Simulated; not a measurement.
# Reflectivity of CuZn

CuZn, cubic, space group Pm3̄m (No. 221), with a = 2.945 Å. The program computed the response with PBE, from independent transitions between the bands, on a mesh of 12 × 12 × 12 k-points. The carriers enter as a Drude term with a damping of 0.05 eV, which is set by hand.

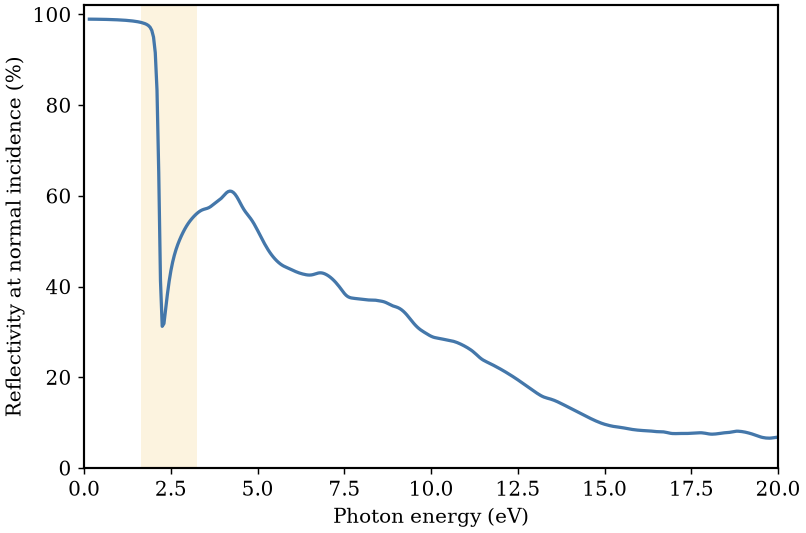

At 0.5 eV the metal reflects 99 % of the light. Within the visible range (shaded) the value runs between 31 and 98 %. The carriers alone would have a plasma energy of 9.6 eV; transitions between bands shape the curve as well.

Local fields are left out.

Measured cost: 19 s on 4 threads of AMD EPYC 7R13 (Zen 3), shared host (SCF and optical response, PBE, ZnCu, 2 atoms, k-mesh 10×10×10, cutoff 420 eV, dense mesh 12×12×12).
